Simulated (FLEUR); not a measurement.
## A series of single points on Cu

System: Cu (P6₃/mmc, 4 atoms in the cell).
Method: Kohn-Sham DFT of a periodic cell, PBEsol, all-electron, no spin polarisation (FLEUR MaX-R8.1 (later development tree)).

The 7 runs differ only in the geometry, by an even scaling of the cell at fixed fractional positions. The structure derives from a Materials Project entry.

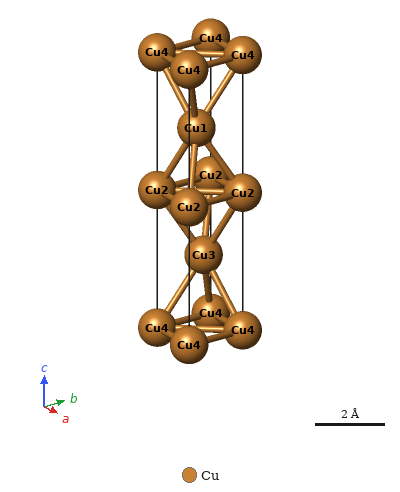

Figure 1. The structure of run 4 (ball-and-stick view of the cell of the calculation, seen slightly off an axis; atoms are numbered from 1 in the order of the input). An atom can appear more than once, as a periodic image.

**Input of run 4**
```
<?xml version="1.0" encoding="UTF-8" standalone="no"?>
<fleurInput fleurInputVersion="0.39">
   <comment>
      Cu                                                                                                  
   </comment>
   <calculationSetup>
      <cutoffs Kmax="4.56" Gmax="14.1" GmaxXC="14.1" numbands="0"/>
      <scfLoop itmax="60" minDistance="0.00001" maxIterBroyd="15" imix="Anderson" alpha="0.05" precondParam="0.0" spinf="2.0" sdNocoIR="T"/>
      <coreElectrons ctail="T" frcor="F" kcrel="0" coretail_lmax="0"/>
      <xcFunctional name="PBEs" relativisticCorrections="F"/>
      <magnetism jspins="1"/>
      <soc l_soc="F" theta="0.0" phi="0.0" spav="F"/>
      <expertModes spex="0" secvar="F"/>
      <geometryOptimization l_f="T" forcealpha="1.0" forcemix="BFGS" epsdisp="0.0005" epsforce="0.0002"/>
      <ldaU l_linMix="F" mixParam="0.05" spinf="1.0"/>
   </calculationSetup>
   <cell>
      <bzIntegration valenceElectrons="76.0" mode="hist" fermiSmearingEnergy="0.00183747">
         <kPointListSelection listName="default-1"/>
         <!-- k-points included here -->
         <xi:include xmlns:xi="http://www.w3.org/2001/XInclude" href="kpts.xml"> </xi:include>
      </bzIntegration>
      <!-- symmetry operations included here -->
      <xi:include xmlns:xi="http://www.w3.org/2001/XInclude" href="sym.xml"> </xi:include>
      <bulkLattice scale="1.0">
         <bravaisMatrix>
            <row-1>    4.7824508964528816     0.0000000000000000     0.0000000000000000</row-1>
            <row-2>   -2.3912254483209270     4.1417239686685203     0.0000000000000000</row-2>
            <row-3>    0.0000000000000000     0.0000000000000000    15.6125677932902374</row-3>
         </bravaisMatrix>
      </bulkLattice>
   </cell>
   <atomSpecies>
      <species name="Copper (Cu)" element="Cu" atomicNumber="29">
         <mtSphere radius="2.15" gridPoints="731" logIncrement="0.017"/>
         <atomicCutoffs lmax="9" lnonsphr="9"/>
         <electronConfig flipSpins="F">
            <coreConfig>(1s1/2) (2s1/2) (2p1/2) (2p3/2)</coreConfig>
            <valenceConfig>(3s1/2) (3p1/2) (3p3/2) (4s1/2) (3d3/2) (3d5/2)</valenceConfig>
            <stateOccupation state="(4s1/2)" spinUp="0.500000" spinDown="0.500000"/>
         </electronConfig>
         <energyParameters s="4" p="4" d="3" f="4"/>
         <lo type="SCLO" l="0" n="3" eDeriv="0"/>
         <lo type="SCLO" l="1" n="3" eDeriv="0"/>
         <lo type="SCLO" l="1" n="3" eDeriv="1"/>
         <lo type="SCLO" l="2" n="3" eDeriv="2"/>
         <lo type="SCLO" l="3" n="4" eDeriv="2"/>
      </species>
   </atomSpecies>
   <atomGroups>
      <atomGroup species="Copper (Cu)">
         <relPos label="                   1">-1.000/3.000 1.000/3.000 -1.000/4.000</relPos>
         <relPos label="                   3">1.000/3.000 -1.000/3.000 1.000/4.000</relPos>
         <force calculate="T" relaxXYZ="TTT"/>
      </atomGroup>
      <atomGroup species="Copper (Cu)">
         <relPos label="                   2">.0000000000 .0000000000 1.000/2.000</relPos>
         <relPos label="                   4">.0000000000 .0000000000 .0000000000</relPos>
         <force calculate="T" relaxXYZ="TTT"/>
      </atomGroup>
   </atomGroups>
   <output dos="F" band="F" slice="F">
      <checks vchk="F" cdinf="F"/>
      <bandDOS minEnergy="-.5*Htr" maxEnergy="0.5*Htr" sigma="0.015" storeEVData="T"/>
      <vacuumDOS vacdos="F" integ="F" star="F" nstars="0" locx1="0.0" locy1="0.0" locx2="0.0" locy2="0.0" nstm="0" tworkf="0.0"/>
      <unfoldingBand unfoldBand="F" supercellX="1" supercellY="1" supercellZ="1"/>
      <plotting iplot="0" polar="F">
         <plot TwoD="T" vec1="  1.0  0.0  0.0" vec2="  0.0  1.0  0.0" vec3="  0.0  0.0  1.0" zero="  0.0  0.0  0.0" file="plot"/>
      </plotting>
      <chargeDensitySlicing numkpt="0" minEigenval="0.0" maxEigenval="0.0" nnne="0" pallst="F"/>
      <specialOutput eonly="F"/>
      <moessbauerParams electricFieldGradient="T" isomerShift="T" coreHyperfine="T" valenceHyperfine="T"/>
      <magneticCircularDichroism mcd="F" energyLo="-10.0" energyUp="0.0"/>
   </output>
  <!-- We include the file relax.xml here to enable relaxations (see documentation) -->
  <xi:include xmlns:xi="http://www.w3.org/2001/XInclude" href="relax.xml"> <xi:fallback/> </xi:include>
</fleurInput>
```

Command:
```bash
inpgen -f crystal.txt -profile fastHighL; fleur_MPI
```

Run 5 has the same physical settings and fractional positions; its lattice vectors (Å) are:
```
   2.547525    0.000000    0.000000
  -1.273762    2.206221    0.000000
   0.000000    0.000000    8.316531
```

**Results, with one run withheld**

```tsv
run	volume per atom (Å³)	free energy per atom, from the lowest run given (meV)
1	10.769	15.12
2	10.998	4.67
3	11.227	0.00
4	11.456	0.42
5	11.686	?
6	11.915	14.28
7	12.144	26.69
```

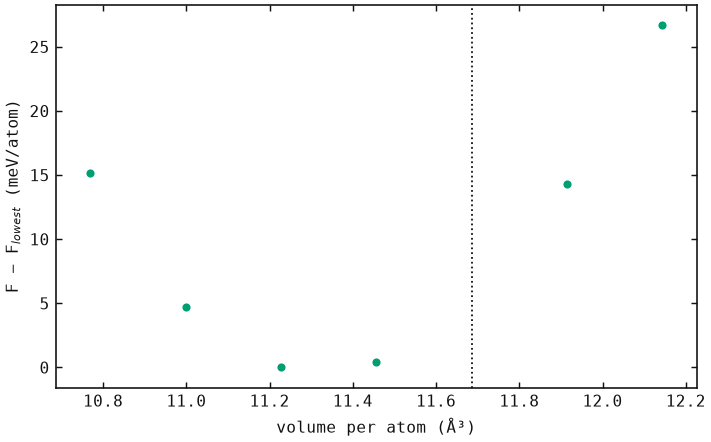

Figure 2. Free energy per atom of the runs given; the dotted line marks run 5.

What should run 5 give?

A cubic polynomial in V^(−2/3) (the Birch–Murnaghan form), fitted to the 6 runs given, misses them by under 0.01 meV per atom. With x = V^(−2/3) − 0.19741 Å⁻², it reads F = −0.11228 − 632.39 x + 3.3528e+05 x² + 9.9072e+05 x³ (meV per atom). At run 5 it gives 5.37 meV per atom, and the run itself gives 5.35. The fit has its minimum at 11.320 Å³ per atom, where V d²F/dV² gives 167 GPa. Cell shape and fractional positions are held, so this is the stiffness under even scaling; the relaxed bulk modulus wasn't computed.

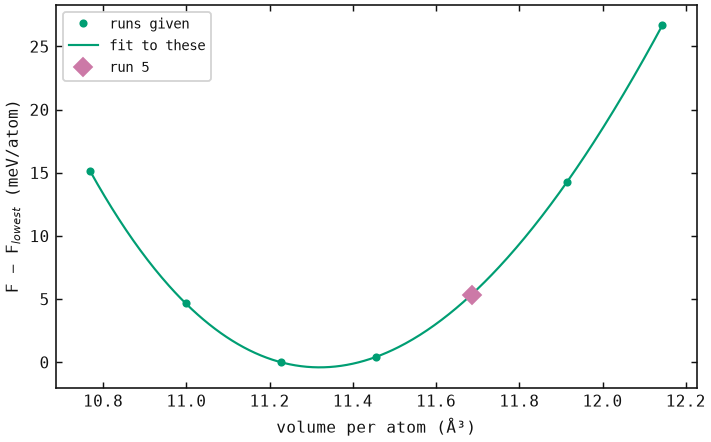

Figure 3. The fit and the withheld run.

**Output (run 5)**
```
Welcome to FLEUR        (www.flapw.de)
      MaX-Release 8.1          (www.max-centre.eu)

 ========== k-point set info ==========
 Selected k-point list: default-1
 k-point list type: mesh
 12 x 12 x 4
 Number of k points: 57

 ------------Calculation Setup---------------------------
 Number of MPI-tasks      :            1
 Number of PE/node        :            1
 Number of OMP-threads    :            1
 Most efficient MPI parallelization for:
           1           3          19          57
 Additional eigenvalue parallelization possible
 Number of basis functions:          666
 Approximate size of matrices (H+S) per k-point:         0.007 GB
 --------------------------------------------------------

 Iteration:     1   Distance:      39.07543625 me/bohr^3

 Iteration:     2   Distance:      28.82092060 me/bohr^3

 Iteration:     3   Distance:       7.91749909 me/bohr^3

 Iteration:     4   Distance:       2.72045120 me/bohr^3

 Iteration:     5   Distance:       1.23318312 me/bohr^3

 Iteration:     6   Distance:       1.03728026 me/bohr^3

 Iteration:     7   Distance:       0.20692884 me/bohr^3

 Iteration:     8   Distance:       0.16652369 me/bohr^3

 Iteration:     9   Distance:       0.08718460 me/bohr^3

 Iteration:    10   Distance:       0.03832468 me/bohr^3

 Iteration:    11   Distance:       0.00807415 me/bohr^3

 Iteration:    12   Distance:       0.00781030 me/bohr^3

 Iteration:    13   Distance:       0.00025304 me/bohr^3

 Iteration:    14   Distance:       0.00029566 me/bohr^3

 Iteration:    15   Distance:       0.00003380 me/bohr^3

 Iteration:    16   Distance:       0.00002305 me/bohr^3

 Iteration:    17   Distance:       0.00000887 me/bohr^3

 ********************************************************************
 Run finished successfully
 Stop message:
   all done
 ********************************************************************
```

Wall times with 4 atoms in the input: PBEsol equation of state (6 runs), 2.4 to 3.3 min each; PBEsol single point, 4.9 min. They ran on one thread of Arm Neoverse V1. The times give a sense of scale, and aren't a controlled comparison. The hosts were shared, so the times are rough.
